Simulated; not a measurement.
# Charge state +1 of V_B in BP (F-43m), part 2 of 2

Aim: the structure, spin and electronic states of V_B in BP (F-43m) with charge +1. The model is a cell of 54 host atoms with 1 B taken out.

Plane-wave PAW DFT, r2SCAN; relaxation and single points of a defect supercell at fixed charge in a uniform background.

So far: The structure; Geometry, r2SCAN.

### 3. Single point on the relaxed structure

Level of this step: plane-wave PAW DFT, r2SCAN; single point of a charged defect supercell on the structure relaxed with r2SCAN; PAW set soft_1.

This run also reports how far each state near the gap is spread.

Input file qp1.point/input.yaml:

```yaml
crystal:
  checkpoint: "../qp1.relax.run"
  host: checkpoint
total_charge: 1
basis:
  ecutwfc: 500
  xc_grid: 2
hamiltonian:
  xc: r2scan
  pseudopotentials: { kind: paw, paw: { folder: soft_1 } }
kpoints:
  mp_grid: { grid: [2, 2, 2], shift: [0.5, 0.5, 0.5] }
scf:
  occupations: { method: fixed }
  max_iter: 80
output:
  forces: true
  eigenvalues: true
  charged_corrections:
    epsilon: 9.31
    static_epsilon: 9.42
    defect_position: [0.666667, 0.333333, 0.666667]
  eigenstates: { localisation: true }
  populations: true
  band_densities: [{ bands: [v1, v1] }, { bands: [c1, c1] }]
  write_density: true
  write_potential: true
  volumetric_format: npy
  elf: true
checkpoint:
  read: "../qp1.relax.run"
  write: "../qp1.point.run"
  compress: false
  write_wavefunctions: false
  write_every: 100000
```

Command:

```
$ dft run input.yaml --threads 8 --pin off --max-ram 15073MiB --backend cpu --events-out ev --progress --plain --runs-dir out
```

Numbers of over 12 decimals in the logs are rounded to 6 here.

The program printed:

```text
[...]
crystal.checkpoint: the structure is that of <dir>, a `relax` run, at its step 6: its result, under r2scan at a charge of 1 e; 53 atoms read, 0 with a starting moment; crystal.structure_sha256 for this input is
[...]
Crystal: 53 atoms, lattice volume = 602.196 Å³
Basis set: ecut = 500 eV, 15353 PW (Γ), exchange–correlation on 144×144×144 points (8 copies of the dense FFT grid, shifted against one another)
Bands: 159, of which v1, the nominal top of the filled ones, is band 106 counted from 1 (105 counted from 0)
Symmetry: 1 space group operations
[...]
k-points: 4 of 8 (time reversal used)
[...]
Stability of the state it starts from, as read at its close in the unpolarized treatment: not read negative (Ritz values of 1 − χ₀K, real part plus size of imaginary part, from 1.0 to 1.7, by its mixing steps under no symmetry)
[...]
SCF iter   1: F=—  HF=-24599.235525 eV  |F-HF|=—  |Δ(HF+E_count)|=         —  Δρ=7.71e-7  dr2=3.80e-9  dr2_τ=7.17e-11  ethr=5.69e-12  ⟨swp⟩=3.0  Hψ=1489  notcnv=0
[...]
SCF iter   2: F=-24599.235525 eV  HF=-24599.235525 eV  |F-HF|=1.42e-9  |Δ(HF+E_count)|=   1.99e-9  Δρ=5.06e-7  dr2=1.58e-9  dr2_τ=2.16e-11  ethr=1.79e-12  ⟨swp⟩=9.0  Hψ=2910  notcnv=0
SCF 1 converged in 2 iterations: F = -24599.235525 eV  dr2 = 1.58e-9
[...]
SCF converged after 2 iterations
Free energy (F): -24599.235525 eV
[...]
Internal energy: -24599.235525 eV  (E = F + TS)
E sigma→0 (E₀):  -24599.235525 eV
Fermi energy:    9.719818 eV
[...]
--- Forces (eV/Å), atoms counted from 1 ---
  atom   1  B     -0.00153437     0.00044099    -0.00121895
  atom   2  P     -0.00191784     0.00512285     0.00064264
  [... 2 atoms left out ...]
  atom   5  B     -0.00288647     0.00334865    -0.00308196
  [... 3 atoms left out ...]
  atom   9  B     -0.00353327    -0.00419529     0.00328657
  [... 1 atom left out ...]
  atom  11  B     -0.00165240     0.00038818     0.00434174
  [... 10 atoms left out ...]
  atom  22  P     -0.00387133    -0.00479472    -0.00583099
  [... 1 atom left out ...]
  atom  24  P     -0.00173162    -0.00364786     0.00743858
  [... 3 atoms left out ...]
  atom  28  P      0.00223888    -0.00034301    -0.00197222
  [... 11 atoms left out ...]
  atom  40  P      0.00515690     0.00011539    -0.00130566
  [... 2 atoms left out ...]
  atom  43  B      0.00524149     0.00119409    -0.00285944
  [... 6 atoms left out ...]
  atom  50  B     -0.00305216    -0.00046693     0.00072153
  [... 1 atom left out ...]
  atom  52  B      0.00098792     0.00153338     0.00032165
  [... 1 atom left out ...]
  max |Σ_I F_I| component: 1.25e-3 eV/Å
--- Charged-cell corrections in eV (Makov–Payne, q = +1.000 e, ε = 9.310 of the electrons, 9.420 with the ions) ---
[...]
E_corr1          = +0.264504  (monopole, q²α_M/2εL)
  F Makov-Payne    = n/a  (the rows are of the electrons' constant alone; dft place-levels tells what screens the charge)
[...]
--- Band table (eV) ---
[...]
[... further k-points left out ...]
--- Löwdin populations: 53 sites ---
  site symbol       q [e]
     0      B      3.6630
     1      P      4.2293
  [... 2 atoms left out ...]
     4      B      3.6427
  [... 3 atoms left out ...]
     8      B      3.6429
  [... 1 atom left out ...]
    10      B      3.6472
  [... 10 atoms left out ...]
    21      P      4.4177
  [... 1 atom left out ...]
    23      P      4.4402
  [... 3 atoms left out ...]
    27      P      4.4409
  [... 11 atoms left out ...]
    39      P      4.4406
  [... 2 atoms left out ...]
    42      B      3.6472
  [... 6 atoms left out ...]
    49      B      3.6427
  [... 1 atom left out ...]
    51      B      3.6471
  [... 1 atom left out ...]
  spilling = 0.008575 (of n_electrons = 212.000000)
--- Band densities, each state counted as filled ---
  window                                       electrons  max residual (eV)  cut levels
  bands: [v1, v1]                               2.000000             1.3e-9           0
  bands: [c1, c1]                               2.000000             2.8e-5           1
```

Wall time 13 s (8 threads of Intel Xeon Platinum 8375C at 2.90GHz (Ice Lake), shared host); peak memory 2.6 GiB; 84 s of CPU time.

From eigenstates.tsv, first k-point; energies on the run's zero. The participation number counts the atoms that a state is spread over, of 53; bands count from 0.

| spin | band | energy (eV) | occupation | participation | largest share on | share |
| --- | --- | --- | --- | --- | --- | --- |
| both | 100 | 8.312 | 2.00 | 44.9 | P42 | 0.04 |
| both | 101 | 8.312 | 2.00 | 44.9 | P46 | 0.03 |
| both | 102 | 8.405 | 2.00 | 41.6 | P47 | 0.04 |
| both | 103 | 9.058 | 2.00 | 40.7 | P28 | 0.06 |
| both | 104 | 9.058 | 2.00 | 40.6 | P24 | 0.05 |
| both | 105 | 9.720 | 2.00 | 7.4 | P22 | 0.34 |
| both | 106 | 10.379 | 0.00 | 9.9 | P24 | 0.27 |
| both | 107 | 10.379 | 0.00 | 9.9 | P28 | 0.24 |
| both | 108 | 11.593 | 0.00 | 51.7 | P53 | 0.03 |
| both | 109 | 11.593 | 0.00 | 51.7 | P44 | 0.03 |
| both | 110 | 11.607 | 0.00 | 51.6 | P18 | 0.03 |

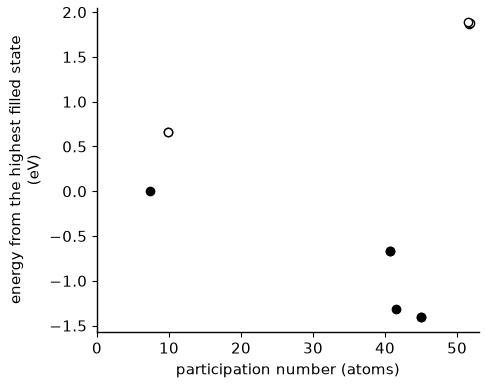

States next to the filling edge at the first k-point: energy against spread. Filled marks are occupied, open marks empty.

Under r2SCAN at the first k-point of a 2×2×2 shifted mesh, the highest filled state is spread over 7 of 53 atoms, and the lowest empty one, 0.66 eV above it, is spread over 10 of 53 atoms.

Valence electrons by atom (Löwdin), nearest atoms first, with the excess over far atoms of the same element, which can also hold differences between inequivalent host sites (the log counts sites from 0):

| atom | distance from the centre (Å) | electrons | excess |
| --- | --- | --- | --- |
| P40 | 1.96 | 4.441 | 0.207 |
| P28 | 1.96 | 4.441 | 0.207 |
| P24 | 1.96 | 4.440 | 0.206 |
| P22 | 2.01 | 4.418 | 0.184 |
| B11 | 3.14 | 3.647 | -0.016 |
| B9 | 3.14 | 3.643 | -0.020 |
| B5 | 3.14 | 3.643 | -0.021 |
| B52 | 3.14 | 3.647 | -0.016 |

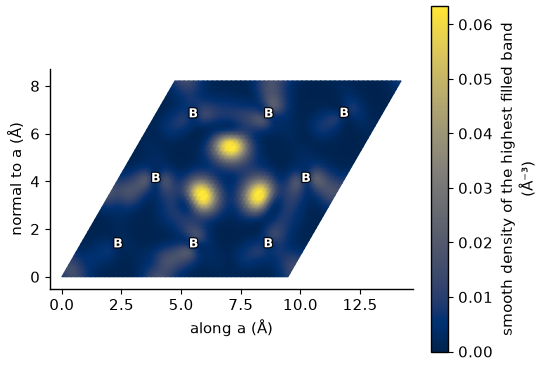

Smooth density of the highest filled band in the ac plane at fractional y = 0.333, through the centre, with atoms of B within 0.45 Å of it.

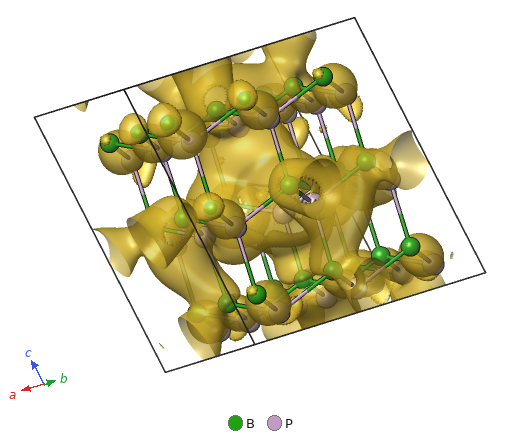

Surface of smooth density of the highest filled band = 0.0045 Å⁻³, which holds about 70 % of the integral of its size.

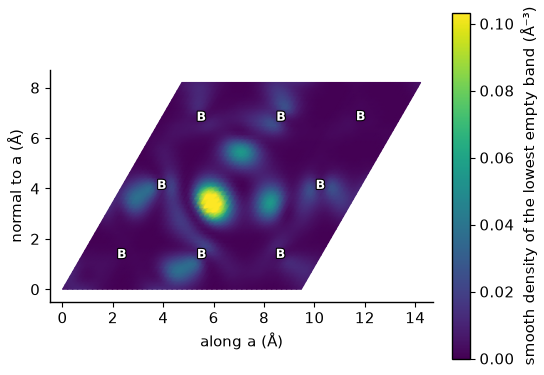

Smooth density of the lowest empty band in the ac plane at fractional y = 0.333, through the centre, with atoms of B within 0.45 Å of it.

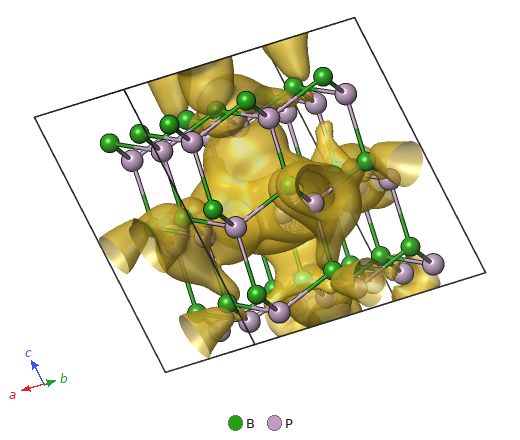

Surface of smooth density of the lowest empty band = 0.0059 Å⁻³, which holds about 70 % of the integral of its size.

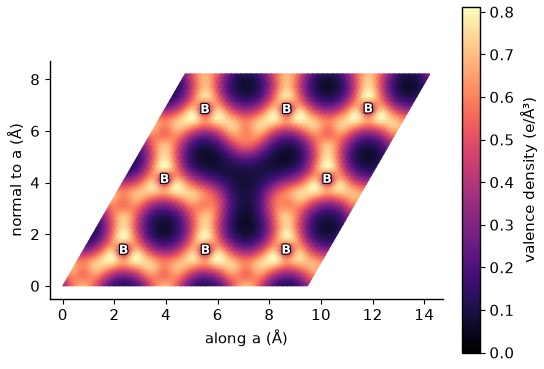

Valence density in the ac plane at fractional y = 0.333, through the centre, with atoms of B within 0.45 Å of it. It is the smooth field of the valence electrons, not physical close to the nuclei.

From the caveats of place-levels on the r2SCAN run of this state at a 2×2×2 shifted mesh, each cut to its opening words:

- charge +1: it parts from the run at its places by a charge that spreads by about 1.4 Å along one vector (1.3 Å or more is wide), by its potential at epsilon 9.31, taken [...]
- charge +1: its alignment with the host at atomic sites is doubtful: the mean over the far sites moves by -0.1999 eV from their farther parts to their nearer, more than [...]

### 4. What came out

| Property | Result |
| --- | --- |
| charge | +1 |
| total moment | none, the run has no spin polarisation |
| energy gained in the first finished relaxation of this state as set up | 1.70 eV, from the randomly displaced start |
| largest displacement from the ideal sites | 0.07 Å |
| atoms nearest to the centre | P 1.96, P 1.96, P 1.96, P 2.01, B 3.14, B 3.14, B 3.14, B 3.14, B 3.14, B 3.14, B 3.14, B 3.14, B 3.14, B 3.15 Å |
| highest filled state at the first k-point | spread over 7 of 53 atoms |
| lowest empty state at the first k-point | 0.66 eV above it, spread over 10 of 53 atoms |

What this shows: At charge +1 the cell relaxes by 1.70 eV from its start (a figure that depends in part on that start) in its first finished relaxation; after the last one (r2SCAN) atoms stand up to 0.07 Å from the ideal sites; at the first k-point the highest filled state is spread over 7 of 53 atoms and the lowest empty one lies 0.66 eV above it. place-levels (r2SCAN) holds charge +1 at 0 μB (lowest) and 2 μB (0.50 eV over the lowest), and puts (+1/0) at 0.21 eV above the valence top, with a gap of 1.34 eV. The energy fell by 1.699 eV from the randomly displaced start; against the sites as typed, P22 ends farthest off, by 0.07 Å, once the mean shift is taken out. Against a neutral run at the same places, place-levels reads the difference in charge as wide (1.36 Å where it is widest against the cell, wide from 1.34 Å); the carrier so read can be that of either run. What this leaves open: r2SCAN makes the gap too small and tends to spread out bound carriers.

[Logs are printed without paths, hosts, clocks, repeated set-up lines and the standing remarks that a program may print on its own settings, such as how far it seeks lower states.]

[Hosts, paths, dates, database ids (printed as entryN), source tags and the programs' standing remarks are cut or masked in the printed files.]

[A defect's name tells the site on which it was built; relaxed atoms can leave that site.]

[For some hosts the program warned that the k-mesh of the response run may be too coarse for force constants and the static dielectric constant; such warnings are not shown here.]
